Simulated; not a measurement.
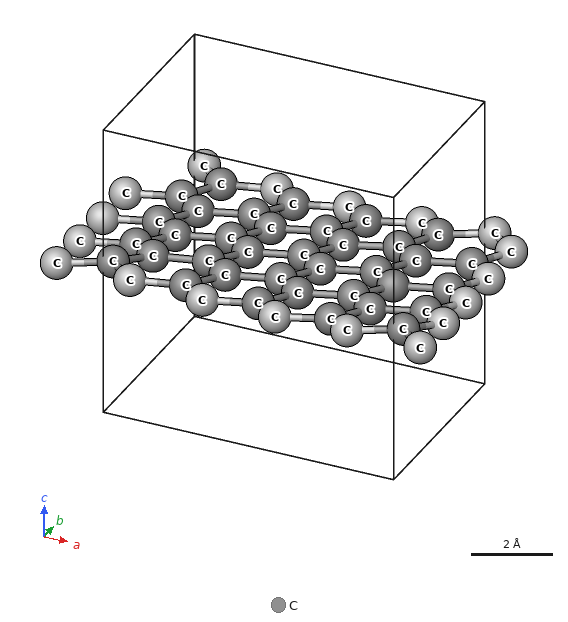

Figure 1. The input geometry (ball-and-stick view of the cell of the calculation, with the vacuum cut short, seen slightly off an axis; neighbours outside the cell are drawn fainter). An atom can appear more than once, as a periodic image. Near neighbours in the periodic cell (some may lie outside the picture): C has 3 C at 1.42 to 1.44 Å.

## Single-point calculation of C

C (slab, 32 atoms in the cell), computed with DFT PBE+D3(BJ), scalar-relativistic, plane waves, PAW, no spin polarisation.

The structure derives from a Materials Project entry. It belongs to a series of runs on one base structure; here: the slab alone at its places under the adsorbate. Figures and captions count atoms from 1; the log counts them from 0 in places.

## What the program printed
```
Engine: dft, x86_64-unknown-linux-gnu
Pseudopotentials: kind: paw
Pseudopotential: C, paw, valence charge 4, recommended cutoff 420 eV (normal), C.paw
Functional definition: PBE
  parameter kappa = 0.804
  parameter beta = 0.06672455060314922
  exchange = pbe_x(kappa = kappa, mu = beta*pi^2/3)
  correlation = pbe_c(beta = beta)
Crystal: 32 atoms, lattice volume = 1694.972 Å³
Basis set: ecut = 600 eV, 56553 PW (Γ), exchange–correlation on 160×160×324 points (8 copies of the dense FFT grid, shifted against one another)
Bands: 96, of which v1, the nominal top of the filled ones, is band 64 counted from 1 (63 counted from 0)
Symmetry: 2 space group operations
Space group: Cm (ITA 8), of the structure as read, at distance tolerance 1.2e-4 Å
k-points: 4 of 9 (time reversal used)
Non-local potential: C, projectors of the file, l = 0: 2, l = 1: 2, l = 2: 1
PAW form: soft (Blöchl's): semilocal exchange-correlation on the pseudo side does not see the compensation charge
PAW one-centre angular grid: C, 110 points (default); XC on 64 Gauss nodes
Initial density: superposition of atomic densities (neutral atoms: chi_scale 0, normalization atom), corrected by the library's trained network
Initial wavefunctions: pseudopotential atomic-orbital guess
Functional: x = pbe(κ = 0.804, μ = 0.2195149727645171), c = pbe(β = 0.06672455060314922)
SCF iter   1: F=—  HF=-8032.880477 eV  |F-HF|=—  |Δ(HF+E_count)|=         —  Δρ=1.82e-3  dr2=4.77e-2  ethr=1.77e-3  p=-0.002 e·Å  D=-1.98e-4 V/Å  ΔV_dip=0.00 eV  dr2_dipole=8.91e-7  V_vac-E_F(+/−)=4.35/4.35 eV  ⟨swp⟩=16.0  Hψ=2972  notcnv=0  defer=65
efield: sawtooth ramp at fractional position 0.9304 (placed from the atoms, in the widest stretch of the axis that holds none; the zero of the levels goes with the place), width 0.0400; the density the first Hamiltonian is built on has a dipole p = -0.002 e·Å; the dipole correction subtracts the counter field D = -1.98e-4 V/Å, which shifts the + side's vacuum level by +0.00 eV against the − side's; the planar-averaged density in the ramp window peaks in size at 1.9e-6 e/Å³
preconditioner: auto → LDOS  [metal: Δε(μ)=0.010 eV  Ē_g=13.885 eV  σ=0.050 eV  W_gap=0.11  n_scr=160 (ndim 8)  ℏωp=10.2 eV  f_vac=0.786  D(μ)=9.94/eV (n_scr^D=36)  β→1.0]
SCF iter   2: F=—  HF=-8032.873867 eV  |F-HF|=—  |Δ(HF+E_count)|=   6.61e-3  Δρ=4.05e-4  dr2=1.21e-3  ethr=3.72e-5  p=-0.001 e·Å  D=-9.04e-5 V/Å  ΔV_dip=0.00 eV  dr2_dipole=4.97e-9  V_vac-E_F(+/−)=4.26/4.25 eV  ⟨swp⟩=2.0  Hψ=733  notcnv=0  defer=95
SCF iter   3: F=—  HF=-8032.875663 eV  |F-HF|=—  |Δ(HF+E_count)|=   1.80e-3  Δρ=7.49e-5  dr2=1.59e-4  ethr=9.46e-7  p=-0.001 e·Å  D=-1.20e-4 V/Å  ΔV_dip=0.00 eV  dr2_dipole=4.05e-8  V_vac-E_F(+/−)=4.26/4.26 eV  ⟨swp⟩=2.0  Hψ=546  notcnv=0  defer=95
SCF iter   4: F=—  HF=-8032.875641 eV  |F-HF|=—  |Δ(HF+E_count)|=   2.13e-5  Δρ=2.85e-5  dr2=1.88e-5  ethr=1.24e-7  p=-0.001 e·Å  D=-9.58e-5 V/Å  ΔV_dip=0.00 eV  dr2_dipole=3.43e-10  V_vac-E_F(+/−)=4.25/4.25 eV  ⟨swp⟩=2.0  Hψ=515  notcnv=0  defer=95
SCF iter   5: F=—  HF=-8032.876367 eV  |F-HF|=—  |Δ(HF+E_count)|=   7.26e-4  Δρ=1.06e-5  dr2=3.61e-6  ethr=1.47e-8  p=-0.001 e·Å  D=-1.01e-4 V/Å  ΔV_dip=0.00 eV  dr2_dipole=2.10e-9  V_vac-E_F(+/−)=4.25/4.25 eV  ⟨swp⟩=2.0  Hψ=546  notcnv=0  defer=95
SCF iter   6: F=—  HF=-8032.876370 eV  |F-HF|=—  |Δ(HF+E_count)|=   3.35e-6  Δρ=4.21e-6  dr2=9.94e-7  ethr=2.82e-9  p=-0.001 e·Å  D=-9.83e-5 V/Å  ΔV_dip=0.00 eV  dr2_dipole=2.05e-10  V_vac-E_F(+/−)=4.25/4.25 eV  ⟨swp⟩=2.5  Hψ=536  notcnv=0  defer=95
SCF iter   7: F=-8032.876371 eV  HF=-8032.876371 eV  |F-HF|=8.90e-8  |Δ(HF+E_count)|=   8.29e-7  Δρ=1.24e-6  dr2=4.79e-8  ethr=7.81e-11  p=-0.001 e·Å  D=-9.73e-5 V/Å  ΔV_dip=0.00 eV  dr2_dipole=1.51e-13  V_vac-E_F(+/−)=4.25/4.25 eV  ⟨swp⟩=28.5  Hψ=3418  notcnv=0
SCF 1 converged in 7 iterations: F = -8032.876371 eV  dr2 = 4.79e-8
  greatest PAW one-centre occupation: 0.673 electrons in one spin orbital (limit 2), on the C atom at site 27 (counted from 0), in its partial waves of l = 0
SCF converged after 7 iterations
Free energy (F): -8032.876371 eV
Harris-Foulkes:  -8032.876371 eV  (|F-HF|=8.90e-8)
Internal energy: -8032.863900 eV  (E = F + TS)
E sigma→0 (E₀):  -8032.870135 eV
Entropy (-TS):   -0.012472 eV (-0.390 meV/atom)
Fermi energy:    -2.370350 eV
Dipole field:    D = -0.000097 V/Å  (p = -0.000910 e·Å, saw-weighted, corrected)
Work function:   Φ+ = 4.2487 eV   Φ− = 4.2468 eV
Levels:          The Fermi level and band energies are counted from a zero that moves with the ramp; work functions are not
--- Per-component energies (eV) ---
  E_band       = -1473.788398
  E_kinetic    = 2905.052947
  E_local      = -52834.834706  (includes V_loc(G=0)·N_el)
  E_nonlocal   = 874.415637
  E_hartree    = 24849.451360
  E_xc         = -1534.383487
  E_vxc        = -1899.403952  (∫ρ·V_xc dr)
  E_paw        = -3179.201955  (= ΣΔE_a)
  E_vpaw       = -217.916479  (= ΣTr[D̂ρ^β])
  E_aug_tail   = 0.000043  (compensation charges beyond the density's cutoff)
  E_efield     = 0.000000  (sawtooth field / dipole correction)
  E_vefield    = -0.000947  (∫n·V_field dr)
  E_ewald      = 20889.472176
  E_disp       = -2.835915  (pairwise vdW)
  E_smearing   = -0.012472  (= −TS)
  E_closure    = 0.000000  (closes the sum)
  Σ components = -8032.876371   (vs F -8032.876371, Δ=0.00e0)
--- Forces (eV/Å), atoms counted from 1 ---
  atom   1  C     -0.00000000     0.00168434    -1.54816387
  atom   2  C     -0.10996661     0.01380878     0.08664578
  atom   3  C      0.05998503     0.03608350    -0.00187594
  atom   4  C     -0.04424167    -0.09998221     0.08674935
  atom   5  C      0.06560234     0.09046982     0.08665844
  atom   6  C      0.10996661     0.01380878     0.08664578
  atom   7  C     -0.00000000     0.01726290    -0.01038110
  atom   8  C      0.01365377    -0.00639645    -0.01039193
  atom   9  C      0.00000000    -0.06786551    -0.00184149
  atom  10  C      0.10664547     0.06299206    -0.01393878
  atom  11  C     -0.05998503     0.03608350    -0.00187594
  atom  12  C     -0.01365377    -0.00639645    -0.01039193
  atom  13  C     -0.06560234     0.09046982     0.08665844
  atom  14  C     -0.10664547     0.06299206    -0.01393878
  atom  15  C      0.00000000    -0.12164224    -0.01390649
  atom  16  C      0.04424167    -0.09998221     0.08674935
  atom  17  C      0.00000000    -0.91164697     0.38907069
  atom  18  C     -0.03948217     0.01641902    -0.01082430
  atom  19  C     -0.00433503    -0.04455420    -0.01090663
  atom  20  C     -0.78809445     0.45357941     0.38873517
  atom  21  C     -0.11347233    -0.06695680    -0.00640516
  atom  22  C      0.03948217     0.01641902    -0.01082430
  atom  23  C      0.00000000    -0.00151120     0.00485590
  atom  24  C      0.03524922     0.02378684    -0.01084514
  atom  25  C     -0.00000000     0.08053469     0.00653755
  atom  26  C      0.07097144    -0.04241605     0.00654042
  atom  27  C      0.00433503    -0.04455420    -0.01090663
  atom  28  C     -0.03524922     0.02378684    -0.01084514
  atom  29  C      0.11347233    -0.06695680    -0.00640516
  atom  30  C     -0.07097144    -0.04241605     0.00654042
  atom  31  C     -0.00000000     0.12952322    -0.00631599
  atom  32  C      0.78809445     0.45357941     0.38873517
  max |Σ_I F_I| component: 1.38e-4 eV/Å
--- Band table (eV) ---
  k-point 0: bands = ["-21.8884", "-20.4464", "-20.4463", "-20.4313", "-20.4312", "-20.4304", "-20.3572", "-17.6310", "-17.6307", "-17.6277", "-17.5991", "-17.5988", "-17.5586", "-16.6597", "-16.6589", "-16.6244", "-15.6258", "-15.6023", "-15.6023", "-12.9243", "-12.9242", "-12.9212", "-12.9014", "-12.8839", "-12.8837", "-11.3582", "-11.3432", "-11.3432", "-11.3343", "-11.3026", "-11.3026", "-9.9957", "-9.8228", "-9.8225", "-9.8222", "-9.7964", "-9.7754", "-9.7748", "-8.8176", "-8.7948", "-8.7939", "-8.2751", "-8.2749", "-8.2637", "-8.2636", "-8.2624", "-8.1967", "-7.4513", "-7.4503", "-7.4496", "-7.4256", "-7.3900", "-7.3893", "-5.4338", "-5.4330", "-5.1154", "-5.1089", "-5.1085", "-5.0918", "-5.0914", "-5.0711", "-4.7282", "-4.7276", "-4.7143", "-0.7229", "-0.6788", "-0.6787", "0.3539", "0.4410", "0.4410", "0.4500", "0.4594", "0.4594", "0.9028", "1.6888", "2.0597", "2.8930", "2.8931", "2.8935", "2.8956", "2.8958", "2.9071", "2.9540", "3.4055", "3.6959", "3.6979", "3.6981", "3.6992", "3.6994", "3.7027", "4.1116", "4.1143", "4.1144", "4.1146", "4.1148", "4.1150"]
  k-point 1: bands = ["-21.7247", "-21.2346", "-20.7620", "-20.7323", "-19.7978", "-19.7677", "-19.3046", "-18.8505", "-18.8193", "-17.9098", "-17.4644", "-17.4563", "-17.0502", "-17.0371", "-16.2022", "-16.1690", "-14.9497", "-14.9442", "-14.3379", "-14.3152", "-14.1051", "-13.7788", "-13.7788", "-12.0448", "-12.0376", "-12.0043", "-11.8717", "-11.8670", "-10.8898", "-10.8805", "-10.4315", "-10.4209", "-9.8576", "-9.8513", "-9.7780", "-9.2912", "-9.2851", "-9.1990", "-8.8193", "-8.8114", "-8.6737", "-8.6183", "-8.6088", "-8.3256", "-8.3082", "-8.1594", "-7.7119", "-7.5316", "-7.5047", "-7.4297", "-7.4228", "-6.9824", "-6.5546", "-6.4481", "-6.4339", "-6.0651", "-5.7562", "-5.5634", "-5.0200", "-5.0158", "-4.8342", "-4.8264", "-3.7296", "-3.7116", "-1.0884", "-1.0680", "-0.4342", "-0.4052", "0.1241", "0.1559", "0.3992", "1.1184", "1.7814", "1.9139", "2.0155", "2.0623", "2.2884", "2.4440", "2.4515", "2.5395", "2.5900", "2.9732", "3.1802", "3.2619", "3.2624", "3.4895", "3.5505", "3.6352", "3.6584", "3.6598", "3.7827", "3.7958", "3.8585", "4.3103", "4.4398", "4.5328"]
  k-point 2: bands = ["-21.7247", "-21.2347", "-20.7618", "-20.7322", "-19.7977", "-19.7676", "-19.3049", "-18.8506", "-18.8195", "-17.9104", "-17.4638", "-17.4557", "-17.0497", "-17.0365", "-16.2028", "-16.1696", "-14.9498", "-14.9442", "-14.3379", "-14.3152", "-14.1057", "-13.7794", "-13.7787", "-12.0442", "-12.0369", "-12.0050", "-11.8710", "-11.8663", "-10.8892", "-10.8798", "-10.4318", "-10.4212", "-9.8584", "-9.8519", "-9.7782", "-9.2919", "-9.2856", "-9.1991", "-8.8192", "-8.8113", "-8.6730", "-8.6181", "-8.6079", "-8.3264", "-8.3090", "-8.1581", "-7.7128", "-7.5315", "-7.5047", "-7.4299", "-7.4229", "-6.9829", "-6.5537", "-6.4481", "-6.4341", "-6.0658", "-5.7555", "-5.5641", "-5.0194", "-5.0152", "-4.8337", "-4.8259", "-3.7302", "-3.7123", "-1.0881", "-1.0676", "-0.4342", "-0.4052", "0.1238", "0.1557", "0.3989", "1.1183", "1.7813", "1.9138", "2.0157", "2.0626", "2.2884", "2.4441", "2.4517", "2.5391", "2.5899", "2.9731", "3.1801", "3.2621", "3.2626", "3.4898", "3.5508", "3.6351", "3.6584", "3.6601", "3.7827", "3.7958", "3.8584", "4.3102", "4.4394", "4.5329"]
  k-point 3: bands = ["-21.4141", "-21.4050", "-21.3732", "-19.9622", "-19.9457", "-19.9205", "-18.5481", "-18.5391", "-18.5343", "-18.5295", "-18.5083", "-18.4738", "-16.2419", "-16.2332", "-16.2074", "-15.2258", "-15.2112", "-15.1997", "-14.9704", "-14.9691", "-13.0399", "-13.0204", "-13.0181", "-12.9976", "-12.9971", "-12.9742", "-12.9226", "-10.6312", "-10.6085", "-10.5957", "-10.1637", "-10.1465", "-10.1214", "-9.4177", "-9.4087", "-9.3810", "-8.9838", "-8.9730", "-8.9657", "-8.9643", "-8.9374", "-8.9043", "-8.8046", "-8.8042", "-8.7556", "-7.7126", "-7.6980", "-7.6769", "-7.1234", "-7.1015", "-7.0846", "-6.4651", "-6.4442", "-6.4124", "-6.1492", "-6.1458", "-6.1405", "-6.1277", "-6.1241", "-6.0982", "-4.1371", "-4.1304", "-4.1199", "-2.3740", "-2.3667", "-0.9497", "-0.9073", "-0.9064", "1.2230", "1.3366", "1.3529", "1.3539", "1.3604", "1.3699", "1.5610", "1.5618", "1.6026", "2.3645", "2.3646", "2.3656", "2.7444", "2.7450", "2.7452", "3.5543", "3.5621", "3.5630", "3.6317", "3.6320", "3.6332", "3.9313", "3.9938", "4.0044", "4.0849", "4.0850", "4.0970", "4.3780"]
```

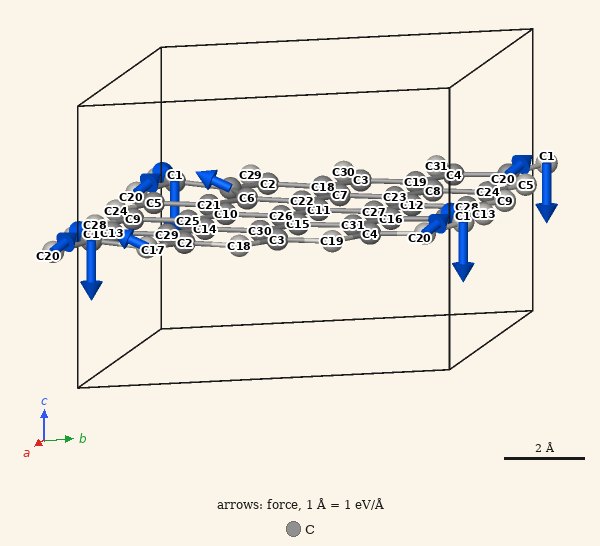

Figure 2. Forces on the atoms as blue arrows (ball-and-stick view of the cell of the calculation, with the vacuum cut short, seen slightly off an axis; neighbours outside the cell are drawn fainter; atoms are numbered from 1 in the order of the input); the smallest are left out. The largest act on C1 (1.55 eV/Å); C17, C20, C32 (0.99 eV/Å). The geometry is not a stationary point of this energy.

This output came from the following input.

## Input file
```yaml
crystal:
  lattice:
    - [9.8632480249, 0.0, 0.0]
    - [-4.9316240125, 8.541113142, 0.0]
    - [0.0, 0.0, 20.12]
  atoms:
    - { symbol: C, position: [0.0208331261, 0.0416662522, 0.4556436723] }
    - { symbol: C, position: [0.0210311513, 0.2920406904, 0.4470481238] }
    - { symbol: C, position: [0.0207593358, 0.5416292981, 0.4453104921] }
    - { symbol: C, position: [0.0210313352, 0.7914897685, 0.447048114] }
    - { symbol: C, position: [0.2710100388, 0.0414682937, 0.4470505018] }
    - { symbol: C, position: [0.2710095391, 0.2920406904, 0.4470481238] }
    - { symbol: C, position: [0.2708655889, 0.5417311777, 0.4454294915] }
    - { symbol: C, position: [0.2708656274, 0.7916337234, 0.4454314083] }
    - { symbol: C, position: [0.5208700884, 0.0417401767, 0.4453142245] }
    - { symbol: C, position: [0.5206219193, 0.2915607383, 0.4459378865] }
    - { symbol: C, position: [0.5208699623, 0.5416292981, 0.4453104921] }
    - { symbol: C, position: [0.520768096, 0.7916337234, 0.4454314083] }
    - { symbol: C, position: [0.7704582549, 0.0414682937, 0.4470505018] }
    - { symbol: C, position: [0.770938819, 0.2915607383, 0.4459378865] }
    - { symbol: C, position: [0.7709387846, 0.5418775693, 0.4459357663] }
    - { symbol: C, position: [0.7704584332, 0.7914897685, 0.447048114] }
    - { symbol: C, position: [0.1049776401, 0.2099552801, 0.4495385135] }
    - { symbol: C, position: [0.1042623049, 0.4584861618, 0.4455557926] }
    - { symbol: C, position: [0.1042624612, 0.7082775714, 0.4455565004] }
    - { symbol: C, position: [0.1049779552, 0.9575238194, 0.4495399081] }
    - { symbol: C, position: [0.354300311, 0.2084008484, 0.4468952771] }
    - { symbol: C, position: [0.354223857, 0.4584861618, 0.4455557926] }
    - { symbol: C, position: [0.3541671394, 0.7083342788, 0.4452373056] }
    - { symbol: C, position: [0.3542239611, 0.9582391423, 0.4455592] }
    - { symbol: C, position: [0.6040906766, 0.2081813533, 0.4456908703] }
    - { symbol: C, position: [0.6040906392, 0.4584108896, 0.4456882285] }
    - { symbol: C, position: [0.6040151102, 0.7082775714, 0.4455565004] }
    - { symbol: C, position: [0.6040151812, 0.9582391423, 0.4455592] }
    - { symbol: C, position: [0.8541005375, 0.2084008485, 0.4468952771] }
    - { symbol: C, position: [0.8543202504, 0.4584108896, 0.4456882285] }
    - { symbol: C, position: [0.854100758, 0.7082015161, 0.4468930062] }
    - { symbol: C, position: [0.8525458642, 0.9575238194, 0.4495399081] }
basis:
  ecutwfc: 600.0
  fft_grid_basis: typed
kpoints:
  mp_grid: { grid: [3, 3, 1] }
hamiltonian:
  xc: pbe
  dispersion: d3bj
  pseudopotentials: { kind: paw }
scf:
  occupations: { method: gaussian, width: 0.05 }
output:
  forces: true
  eigenvalues: true
  write_density: true
  volumetric_format: npy
efield:
  axis: 3
  dipole_correction: true
  ramp_width: 0.04
```

Launched with:
```bash
dft run input.yaml --threads 4 --pin off --max-ram 8847MiB --backend cpu --events-out ev --progress --plain --runs-dir out
```

## Key numbers

```csv
quantity,value
outcome,converged
electrons treated,128
free energy,−8032.8764 eV
"work function, top face",4.25 eV
"work function, bottom face",4.25 eV
Fermi energy,−2.370 eV
gap on the k-point mesh,none (metallic)
work function (upper face),4.25 eV
largest force (length of the vector),1.548 eV/Å
hardware,"4 threads of Intel Xeon (Granite Rapids), 32 GiB of memory available, shared host"
wall time,19 s (CPU time 66 s)
peak memory,4.8 GiB
```
